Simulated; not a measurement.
# V_P (+3) in a 54-atom cell of BP (F-43m)

How does the lattice of BP (F-43m) respond to V_P at charge +3, and which states lie at the filling edge? The model is a cell of 54 host atoms with 1 P taken out.

Calculated with an electronic-structure code; plane-wave PAW DFT, r2SCAN; relaxation and single points of a defect supercell at fixed charge in a uniform background.

## (1) Set-up

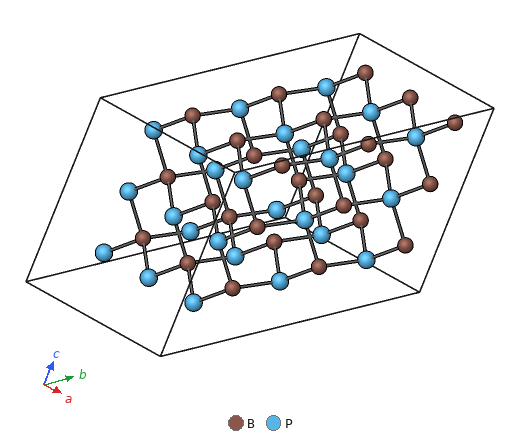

The starting structure, seen slightly off an axis (boron brown, phosphorus blue).

The cell holds 53 atoms: 27 B and 26 P. Its edges and angles: a = 9.623 Å, b = 9.623 Å, c = 9.623 Å, α = 60.0°, β = 60.0°, γ = 60.0°. It derives from BP (space group F-43m). Nearest the centre at fractional (0.250, 0.583, 0.583): B34 at 1.96 Å, B28 at 1.96 Å, B16 at 1.96 Å, B32 at 1.96 Å, P21 at 3.21 Å, P15 at 3.21 Å, P13 at 3.21 Å, P11 at 3.21 Å. The cell carries charge +3.

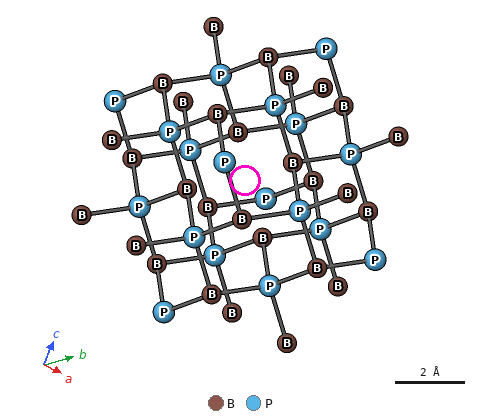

The atoms within 5 Å of the centre. A ring marks the centre wherever it is empty.

Coordinates:

```xyz
53
Lattice="0.0000 6.8046 6.8046 6.8046 0.0000 6.8046 6.8046 6.8046 0.0000" Properties=species:S:1:pos:R:3 pbc="T T T"
B     0.0000    0.0000    0.0000
P     3.4023    3.4023    3.4023
B     2.2682    2.2682    0.0000
P     5.6705    5.6705    3.4023
B     4.5364    4.5364    0.0000
P     7.9386    7.9386    3.4023
B     2.2682    0.0000    2.2682
P     5.6705    3.4023    5.6705
B     4.5364    2.2682    2.2682
B     6.8046    4.5364    2.2682
P    10.2068    7.9386    5.6705
B     4.5364    0.0000    4.5364
P     7.9386    3.4023    7.9386
B     6.8046    2.2682    4.5364
P    10.2068    5.6705    7.9386
B     9.0727    4.5364    4.5364
P    12.4750    7.9386    7.9386
B     0.0000    2.2682    2.2682
P     3.4023    5.6705    5.6705
B     2.2682    4.5364    2.2682
P     5.6705    7.9386    5.6705
B     4.5364    6.8046    2.2682
P     7.9386   10.2068    5.6705
B     2.2682    2.2682    4.5364
P     5.6705    5.6705    7.9386
B     4.5364    4.5364    4.5364
P     7.9386    7.9386    7.9386
B     6.8046    6.8046    4.5364
P    10.2068   10.2068    7.9386
B     4.5364    2.2682    6.8046
P     7.9386    5.6705   10.2068
B     6.8046    4.5364    6.8046
P    10.2068    7.9386   10.2068
B     9.0727    6.8046    6.8046
P    12.4750   10.2068   10.2068
B     0.0000    4.5364    4.5364
P     3.4023    7.9386    7.9386
B     2.2682    6.8046    4.5364
P     5.6705   10.2068    7.9386
B     4.5364    9.0727    4.5364
P     7.9386   12.4750    7.9386
B     2.2682    4.5364    6.8046
P     5.6705    7.9386   10.2068
B     4.5364    6.8046    6.8046
P     7.9386   10.2068   10.2068
B     6.8046    9.0727    6.8046
P    10.2068   12.4750   10.2068
B     4.5364    4.5364    9.0727
P     7.9386    7.9386   12.4750
B     6.8046    6.8046    9.0727
P    10.2068   10.2068   12.4750
B     9.0727    9.0727    9.0727
P    12.4750   12.4750   12.4750
```

Screening for the image-charge correction: ε∞ = 9.31, ε0 = 9.42, computed on the host (DFPT, PBEsol, on the r2SCAN cell), and a cell off the functional's own equilibrium shifts the ionic part.

The cell's shortest repeat is 9.6 Å.

## (2) Relaxation, r2SCAN

Each atom starts 0.05 Å or so off its site in a random direction: a symmetric start keeps its symmetry, and would miss off-centre moves and Jahn–Teller distortions. Forces are taken on a 2×2×2 shifted mesh. The cell holds 3 electrons fewer than the neutral one, with a uniform background that keeps it neutral on the whole.

File qp3.relax/input.yaml:

```yaml
crystal:
  lattice:
    - [0.0, 2.26818541, 2.26818541]
    - [2.26818541, 0.0, 2.26818541]
    - [2.26818541, 2.26818541, 0.0]
  atoms:
    - { symbol: B, position: [0.0, 0.0, 0.0] }
    - { symbol: P, position: [0.75, 0.75, 0.75] }
  supercell: [3, 3, 3]
  defects: [{ vacancy: 9 }]
total_charge: 3
basis:
  ecutwfc: 500
  xc_grid: 2
hamiltonian:
  xc: r2scan
  pseudopotentials: { kind: paw, paw: { folder: soft_1 } }
kpoints:
  mp_grid: { grid: [2, 2, 2], shift: [0.5, 0.5, 0.5] }
scf:
  occupations: { method: fixed }
  max_iter: 60
output:
  forces: true
  charged_corrections: { epsilon: 9.31, static_epsilon: 9.42 }
relax:
  f_tol: 0.02
  max_steps: 80
  random_displacement: { amplitude: 0.05, seed: 3617 }
checkpoint:
  write: "../qp3.relax.run"
  compress: false
  write_wavefunctions: true
  write_every: 100000
```

Launch:

```console
> dft run input.yaml --threads 4 --pin off --max-ram 7536MiB --backend cpu --events-out ev --progress --plain --runs-dir out
```

Numbers of over 12 decimals in the logs are rounded to 6 here.

The program printed:

```text
[... repeated set-up lines and file paths are left out, and long positions are rounded to six places ...]
Engine: dft, x86_64-unknown-linux-gnu
Pseudopotentials: kind: paw
Pseudopotential: B, paw, valence charge 3, recommended cutoff 500 eV (meta_gga), soft_1/B.paw
Pseudopotential: P, paw, valence charge 5, recommended cutoff 500 eV (meta_gga), soft_1/P.paw
Functional definition: r2SCAN
  parameter k0 = 0.174
  parameter k1 = 0.065
  parameter a1 = 4.9479
  exchange = r2scan_x(k0 = k0, k1 = k1, a1 = a1)
  correlation = r2scan_c
Crystal: 53 atoms, lattice volume = 630.129 Å³
Basis set: ecut = 500 eV, 16049 PW (Γ), exchange–correlation on 144×144×144 points (8 copies of the dense FFT grid, shifted against one another)
Bands: 157, of which v1, the nominal top of the filled ones, is band 104 counted from 1 (103 counted from 0)
Symmetry: 1 space group operations
k-points: 4 of 8 (time reversal used)
Non-local potential: B, projectors of the file, l = 0: 2, l = 1: 2, l = 2: 1
Non-local potential: P, projectors of the file, l = 0: 2, l = 1: 2, l = 2: 1
PAW form: soft (Blöchl's): semilocal exchange-correlation on the pseudo side does not see the compensation charge
PAW frozen core: B, regenerated for the run's functional (the file was generated under x = pbe(κ = 0.804, μ = 0.219515), c = pbe(β = 0.066725))
PAW frozen core: P, regenerated for the run's functional (the file was generated under x = pbe(κ = 0.804, μ = 0.219515), c = pbe(β = 0.066725))
PAW one-centre angular grid: B, 302 points (default); XC on 223 of its mesh's 2233 points in the sphere
PAW one-centre angular grid: P, 302 points (default); XC on 160 Gauss nodes
Initial density: superposition of atomic densities (chi_scale 0.1, normalization cell, long waves kept (reshape's long-wave potential 0.02 eV rms))
Initial wavefunctions: pseudopotential atomic-orbital guess
Functional: x = r2scan, c = r2scan; τ floored in thin density (d = 2e-4 eV/Å³)
SCF iter   1: F=—  HF=-24020.414399 eV  |F-HF|=—  |Δ(HF+E_count)|=         —  Δρ=8.58e-2  dr2=5.40e1  dr2_τ=5.07e0  ethr=3.10e-3  ⟨swp⟩=6.0  Hψ=2475  notcnv=0  defer=196
preconditioner: auto → Resta (q_TF=auto, 2.268 Å⁻¹)  ε∞=4.5  [insulator: Δε(μ)=0.102 eV  Ē_g=11.460 eV  n_scr=136 (ndim 8)  ℏωp=21.3 eV  f_vac=0.000  ε∞_Penn≈4.5]
SCF iter   2: F=—  HF=-24010.988924 eV  |F-HF|=—  |Δ(HF+E_count)|=    9.43e0  Δρ=4.15e-2  dr2=1.05e1  dr2_τ=2.65e-1  ethr=3.10e-3  ⟨swp⟩=3.0  Hψ=1100  notcnv=0  defer=203
SCF iter   3: F=—  HF=-24010.107949 eV  |F-HF|=—  |Δ(HF+E_count)|=   8.81e-1  Δρ=1.21e-2  dr2=1.27e0  dr2_τ=5.43e-2  ethr=3.10e-3  ⟨swp⟩=3.0  Hψ=743  notcnv=0  defer=204
SCF iter   4: F=—  HF=-24010.037307 eV  |F-HF|=—  |Δ(HF+E_count)|=   7.06e-2  Δρ=2.84e-3  dr2=6.69e-2  dr2_τ=2.79e-3  ethr=6.11e-4  ⟨swp⟩=3.2  Hψ=922  notcnv=0  defer=204
SCF iter   5: F=—  HF=-24010.049795 eV  |F-HF|=—  |Δ(HF+E_count)|=   1.25e-2  Δρ=7.00e-4  dr2=2.20e-3  dr2_τ=2.11e-4  ethr=3.21e-5  ⟨swp⟩=3.2  Hψ=913  notcnv=0  defer=204
SCF iter   6: F=—  HF=-24010.050848 eV  |F-HF|=—  |Δ(HF+E_count)|=   1.05e-3  Δρ=1.80e-4  dr2=3.46e-4  dr2_τ=2.08e-5  ethr=1.06e-6  ⟨swp⟩=2.2  Hψ=1016  notcnv=0  defer=204
SCF iter   7: F=—  HF=-24010.050853 eV  |F-HF|=—  |Δ(HF+E_count)|=   5.23e-6  Δρ=3.89e-5  dr2=1.88e-5  dr2_τ=8.40e-7  ethr=1.67e-7  ⟨swp⟩=2.0  Hψ=714  notcnv=0  defer=204
SCF iter   8: F=-24010.050853 eV  HF=-24010.050854 eV  |F-HF|=5.71e-7  |Δ(HF+E_count)|=   2.83e-7  Δρ=1.08e-5  dr2=1.21e-6  dr2_τ=6.47e-8  ethr=4.81e-9  ⟨swp⟩=5.0  Hψ=1954  notcnv=0
SCF 1 converged in 8 iterations: F = -24010.050853 eV  dr2 = 1.21e-6
  greatest PAW one-centre occupation: 0.765 electrons in one spin orbital (limit 2), on the P atom at site 30 (counted from 0), in its partial waves of l = 0
relax step   1: F+E_penalty+E_count = -24010.05085316 eV  Δ(F+E_penalty+E_count) = +0.000e0 eV  max|allowed force component| = 1.844e0 eV/Å  Δτ_max = 0.0000 Å  (8 SCF iters, dr2 threshold 1.00e-5 eV, accepted)
[... the SCF cycles and remarks between the steps are left out from here to the last step ...]
relax step   2: F+E_penalty+E_count = -24011.39224823 eV  Δ(F+E_penalty+E_count) = -1.341e0 eV  max|allowed force component| = 9.288e-1 eV/Å  Δτ_max = 0.1479 Å  (8 SCF iters, dr2 threshold 1.00e-4 eV, accepted)
relax step   3: F+E_penalty+E_count = -24012.22470285 eV  Δ(F+E_penalty+E_count) = -8.325e-1 eV  max|allowed force component| = 3.794e-1 eV/Å  Δτ_max = 0.1778 Å  (6 SCF iters, dr2 threshold 5.39e-5 eV, accepted)
relax step   4: F+E_penalty+E_count = -24012.07113110 eV  Δ(F+E_penalty+E_count) = +1.536e-1 eV  max|allowed force component| = 7.731e-1 eV/Å  Δτ_max = 0.1942 Å  (6 SCF iters, dr2 threshold 2.40e-5 eV, rejected (line search))
relax step   5: F+E_penalty+E_count = -24012.33307409 eV  Δ(F+E_penalty+E_count) = -1.084e-1 eV  max|allowed force component| = 5.564e-2 eV/Å  Δτ_max = 0.0769 Å  (8 SCF iters, accepted)
relax step   6: F+E_penalty+E_count = -24012.33436702 eV  Δ(F+E_penalty+E_count) = -1.293e-3 eV  max|allowed force component| = 1.382e-2 eV/Å  Δτ_max = 0.0074 Å  (6 SCF iters, accepted)
relax step   7: F+E_penalty+E_count = -24012.33445326 eV  Δ(F+E_penalty+E_count) = -8.624e-5 eV  max|allowed force component| = 5.080e-3 eV/Å  Δτ_max = 0.0007 Å  (4 SCF iters, accepted)
relax step   8: F+E_penalty+E_count = -24012.33447149 eV  Δ(F+E_penalty+E_count) = -1.823e-5 eV  max|allowed force component| = 4.545e-3 eV/Å  Δτ_max = 0.0003 Å  (3 SCF iters, accepted)
relax step   9: F+E_penalty+E_count = -24012.33450400 eV  Δ(F+E_penalty+E_count) = -3.251e-5 eV  max|allowed force component| = 6.101e-3 eV/Å  Δτ_max = 0.0006 Å  (4 SCF iters, accepted)
relax step  10: F+E_penalty+E_count = -24012.33450753 eV  Δ(F+E_penalty+E_count) = -3.531e-6 eV  max|allowed force component| = 2.089e-2 eV/Å  Δτ_max = 0.0025 Å  (5 SCF iters, accepted)
relax step  11: F+E_penalty+E_count = -24012.33459155 eV  Δ(F+E_penalty+E_count) = -8.401e-5 eV  max|allowed force component| = 7.942e-3 eV/Å  Δτ_max = 0.0012 Å  (4 SCF iters, dr2 threshold 4.37e-7 eV, accepted)
relax step  12: F+E_penalty+E_count = -24012.33459155 eV  Δ(F+E_penalty+E_count) = -7.749e-9 eV  max|allowed force component| = 7.927e-3 eV/Å  Δτ_max = 0.0000 Å  (2 SCF iters, accepted)
relax step  13: F+E_penalty+E_count = -24012.33463950 eV  Δ(F+E_penalty+E_count) = -4.794e-5 eV  max|allowed force component| = 6.601e-3 eV/Å  Δτ_max = 0.0006 Å  (4 SCF iters, accepted)
SCF iter   1: F=—  HF=-24012.335147 eV  |F-HF|=—  |Δ(HF+E_count)|=         —  Δρ=5.61e-4  dr2=1.76e-3  dr2_τ=2.31e-4  ethr=1.03e-5  ⟨swp⟩=4.8  Hψ=1177  notcnv=0  defer=204
SCF iter   2: F=—  HF=-24012.334938 eV  |F-HF|=—  |Δ(HF+E_count)|=   2.09e-4  Δρ=2.93e-4  dr2=4.19e-4  dr2_τ=2.79e-6  ethr=8.45e-7  ⟨swp⟩=1.2  Hψ=661  notcnv=0  defer=204
SCF iter   3: F=—  HF=-24012.334846 eV  |F-HF|=—  |Δ(HF+E_count)|=   9.17e-5  Δρ=2.44e-5  dr2=3.44e-6  dr2_τ=5.11e-7  ethr=2.01e-7  ⟨swp⟩=2.2  Hψ=820  notcnv=0  defer=204
SCF iter   4: F=—  HF=-24012.334649 eV  |F-HF|=—  |Δ(HF+E_count)|=   1.97e-4  Δρ=9.09e-6  dr2=3.28e-7  dr2_τ=9.28e-9  ethr=1.65e-9  ⟨swp⟩=3.0  Hψ=1085  notcnv=0  defer=204
SCF iter   5: F=-24012.334649 eV  HF=-24012.334649 eV  |F-HF|=2.29e-9  |Δ(HF+E_count)|=   1.36e-7  Δρ=2.33e-6  dr2=2.85e-8  dr2_τ=1.05e-9  ethr=4.81e-11  ⟨swp⟩=5.0  Hψ=2002  notcnv=0
SCF 14 converged in 5 iterations: F = -24012.334649 eV  dr2 = 2.85e-8
relax step  14: F+E_penalty+E_count = -24012.33464924 eV  Δ(F+E_penalty+E_count) = -9.740e-6 eV  max|allowed force component| = 1.467e-2 eV/Å  Δτ_max = 0.0029 Å  (5 SCF iters, accepted)
NSCF: frozen V_eff on 4 k-points
the band table was solved once a step of the walk had ended and its energy, with any forces and stress, was formed, with the checks that follow a solve (3933 applications of the Hamiltonian). They found nothing against the state; [...]
iter 1 solved again at ethr=1.37e-11 eV; its pass at ethr=3.10e-3 eV (dr2=2.84e-8 eV) is discarded
SCF iter   1: F=—  HF=-24012.334649 eV  |F-HF|=—  |Δ(HF+E_count)|=         —  Δρ=2.33e-6  dr2=2.85e-8  dr2_τ=1.06e-9  ethr=1.37e-11  ⟨swp⟩=1.0  Hψ=1752  notcnv=0
SCF iter   2: F=-24012.334649 eV  HF=-24012.334649 eV  |F-HF|=3.55e-9  |Δ(HF+E_count)|=   5.26e-9  Δρ=1.38e-6  dr2=8.03e-9  dr2_τ=8.66e-11  ethr=1.37e-11  ⟨swp⟩=3.0  Hψ=1376  notcnv=0
SCF 15 converged in 2 iterations: F = -24012.334649 eV  dr2 = 8.03e-9
NSCF: frozen V_eff on 4 k-points
the band table was solved once a step of the walk had ended and its energy, with any forces and stress, was formed, with the checks that follow a solve (2461 applications of the Hamiltonian). They found nothing against the state; [...]
SCF converged after 2 iterations
Free energy (F): -24012.334649 eV
Harris-Foulkes:  -24012.334649 eV  (|F-HF|=3.55e-9)
Internal energy: -24012.334649 eV  (E = F + TS)
E sigma→0 (E₀):  -24012.334649 eV
Fermi energy:    8.360478 eV
--- Per-component energies (eV) ---
  E_band       = 411.149809
  E_kinetic    = 3126.608690
  E_local      = -1956.109197  (includes V_loc(G=0)·N_el)
  E_nonlocal   = 1016.204368
  E_hartree    = 593.912218
  E_xc         = -2635.454556
  E_vxc        = -2825.055036  (∫ρ·V_xc dr)
  E_paw        = -16863.836589  (= ΣΔE_a)
  E_vpaw       = -266.451654  (= ΣTr[D̂ρ^β])
  E_aug_tail   = 0.000007  (compensation charges beyond the density's cutoff)
  E_vtau       = 128.128028  (kinetic-family band-sum trace: ∫τ·v_τ [+ j·A + Jᵃ·Aᵃ] dr)
  E_ewald      = -7290.799752
  E_core_change = -2.859838  (= ΣΔE_core)
  E_smearing   = -0.000000  (= −TS)
  E_closure    = 0.000000  (closes the sum)
  E_deformation_potential = 47.581273  (in the stress; not in F)
  Σ components = -24012.334649   (vs F -24012.334649, Δ=0.00e0)
--- Forces (eV/Å), atoms counted from 1 ---
  atom   1  B      0.00515639    -0.01299337     0.00820321
  atom   2  P     -0.00374437     0.01323405    -0.00558976
  [... 5 atoms left out ...]
  atom   8  P     -0.00341449     0.00439374    -0.00546601
  [... 2 atoms left out ...]
  atom  11  P     -0.00379930     0.00765213    -0.00453144
  [... 1 atom left out ...]
  atom  13  P      0.00099932     0.00152203    -0.00085272
  [... 1 atom left out ...]
  atom  15  P     -0.00145940     0.00993571    -0.00226975
  atom  16  B      0.00036778     0.00090608    -0.00034904
  [... 4 atoms left out ...]
  atom  21  P      0.00078408     0.00228469    -0.00304552
  [... 3 atoms left out ...]
  atom  25  P     -0.00312640     0.00235564    -0.00182844
  [... 2 atoms left out ...]
  atom  28  B      0.00041903    -0.00088611     0.00057434
  [... 3 atoms left out ...]
  atom  32  B     -0.00008045     0.00054014     0.00053649
  [... 1 atom left out ...]
  atom  34  B      0.00124852    -0.00378702     0.00177780
  [... 19 atoms left out ...]
  max |Σ_I F_I| component: 2.77e-3 eV/Å
--- Charged-cell corrections in eV (Makov–Payne, q = +3.000 e, ε = 9.420) ---
  F (periodic)     = -24012.334649  (uncorrected; the corrections below are reported, never added to it)
  E_corr1          = +2.317447  (monopole, q²α_M/2εL)
  F Makov-Payne    = -24010.017202  (F + E_corr1; no measured alignment; for a localised charge, not one spread in a band: unchecked)
  no potential alignment in this run, which stands beside a crystal: run the host's input off dft write-host-input, and read the two finished runs by dft place-levels (neither reads a slab, a wire or a sheet, whose cell leaves a vacuum)
--- Band table (eV) ---
  k-point 0: bands = ["-7.1938", "-6.1940", "-5.6001", "-5.5997", [... 149 left out ...] "15.1355", "15.1423", "15.1895", "15.5693"]
  k-point 1: bands = ["-6.8596", "-6.5215", "-6.1622", "-5.9077", [... 149 left out ...] "15.1386", "15.2294", "15.2820", "15.4225"]
  [... further k-points left out ...]
--- Relaxed structure (14 steps of the walk, 13 accepted, 0 SCFs on fresh bases) ---
  F+E_penalty+E_count = -24012.33464924 eV   max|allowed force component| = 1.467e-2 eV/Å
  atoms:
    - { symbol: B, position: [-2.416602780800541e-5, -0.001399, 0.000384] }
    - { symbol: P, position: [0.249955, 0.250193, 0.249591] }
    [... 5 atoms left out ...]
    - { symbol: P, position: [0.248004, 0.580824, 0.251054] }
    [... 2 atoms left out ...]
    - { symbol: P, position: [0.247959, 0.580922, 0.919414] }
    [... 1 atom left out ...]
    - { symbol: P, position: [0.247765, 0.919321, 0.251408] }
    [... 1 atom left out ...]
    - { symbol: P, position: [0.247526, 0.919721, 0.580663] }
    - { symbol: B, position: [-0.043992, 0.681012, 0.681252] }
    [... 4 atoms left out ...]
    - { symbol: P, position: [0.586583, 0.250949, 0.580955] }
    [... 3 atoms left out ...]
    - { symbol: P, position: [0.586427, 0.580473, 0.251713] }
    [... 2 atoms left out ...]
    - { symbol: B, position: [0.348285, 0.288274, 0.681423] }
    [... 3 atoms left out ...]
    - { symbol: B, position: [0.348101, 0.680999, 0.289177] }
    [... 1 atom left out ...]
    - { symbol: B, position: [0.348384, 0.681258, 0.681535] }
    [... 19 atoms left out ...]
```

The job ended after 5.2 min (4 threads of Intel Xeon Platinum 8259CL at 2.50GHz (Skylake/Cascade Lake), shared host; peak memory 2.9 GiB; 18 min of CPU time).

Relaxation path:

```csv
step,energy less that of the first step (eV),largest force component (eV/Å)
1,0.0000,1.8436
2,-1.3414,0.9288
3,-2.1738,0.3794
4,-2.0203,0.7731
5,-2.2822,0.0556
6,-2.2835,0.0138
7,-2.2836,0.0051
8,-2.2836,0.0045
9,-2.2837,0.0061
10,-2.2837,0.0209
11,-2.2837,0.0079
12,-2.2837,0.0079
13,-2.2838,0.0066
14,-2.2838,0.0147
```

Relaxation step 4 was tried and not accepted.

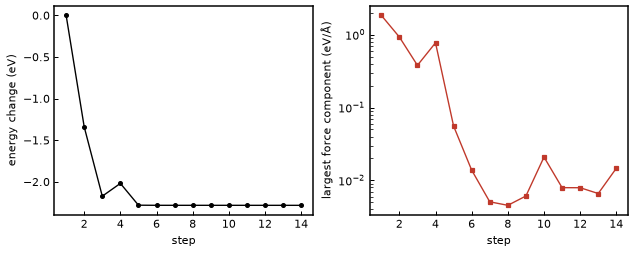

Energy and largest force along the relaxation.

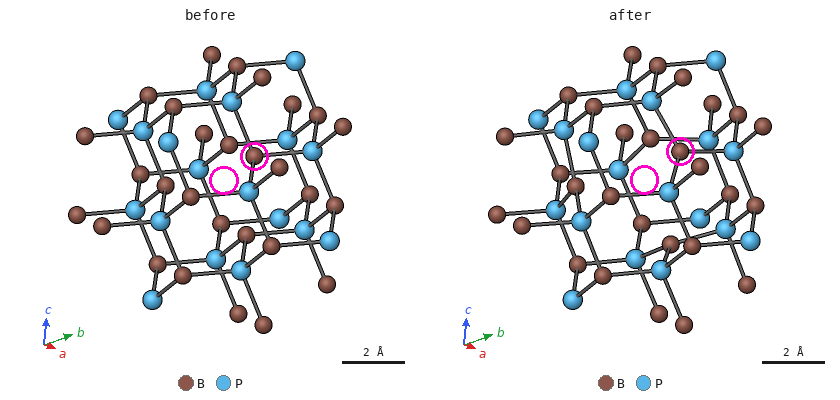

Before and after: the atoms that start within 5 Å of the centre. B34, which moves most, is ringed if it is among them. A ring with no atom in it marks the empty centre.

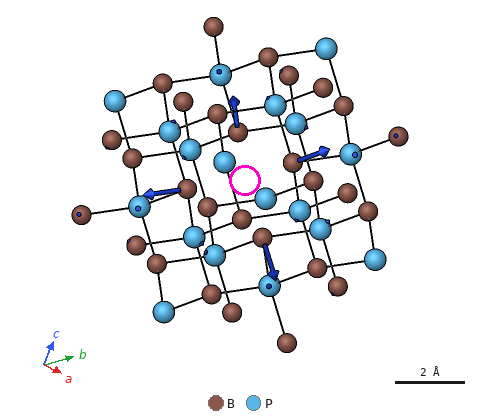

Displacements in the relaxation from the typed sites near the centre, exaggerated, the mean shift taken out; the longest in the cell stands for 0.35 Å. A ring marks the centre wherever it is empty.

The atoms that moved most (Å, from the sites as typed, ahead of the random displacement, the mean shift of all atoms taken out):

```csv
atom,dx,dy,dz,length
B34,0.205,0.203,0.205,0.354
B28,-0.202,0.201,-0.202,0.349
B16,0.201,-0.201,-0.198,0.347
B32,-0.198,-0.201,0.201,0.347
P15,0.007,-0.036,0.007,0.037
P4,-0.007,-0.034,-0.007,0.035
P51,0.006,-0.007,0.032,0.033
P13,0.032,-0.007,0.006,0.033
```

The largest force component ends at 0.0147 eV/Å, within the tolerance of 0.02 eV/Å. The energy fell by 2.28 eV, counted from the randomly displaced start.

The atoms nearest to the centre after the run:

| atom | distance (Å) |
| --- | --- |
| B16 | 2.310 |
| B32 | 2.311 |
| B34 | 2.314 |
| B28 | 2.318 |
| P15 | 3.213 |
| P11 | 3.213 |
| P47 | 3.213 |
| P51 | 3.213 |
| P13 | 3.214 |
| P27 | 3.214 |
| P25 | 3.215 |
| P6 | 3.218 |
| P45 | 3.218 |
| P21 | 3.219 |
| P8 | 3.219 |
| P4 | 3.223 |

(Continued in part 2 of 2.)

[Logs are printed without paths, hosts, clocks, repeated set-up lines and the standing remarks that a program may print on its own settings, such as how far it seeks lower states.]

[Hosts, paths, dates, database ids (printed as entryN), source tags and the programs' standing remarks are cut or masked in the printed files.]

[A defect's name tells the site on which it was built; relaxed atoms can leave that site.]

[For some hosts the program warned that the k-mesh of the response run may be too coarse for force constants and the static dielectric constant; such warnings are not shown here.]
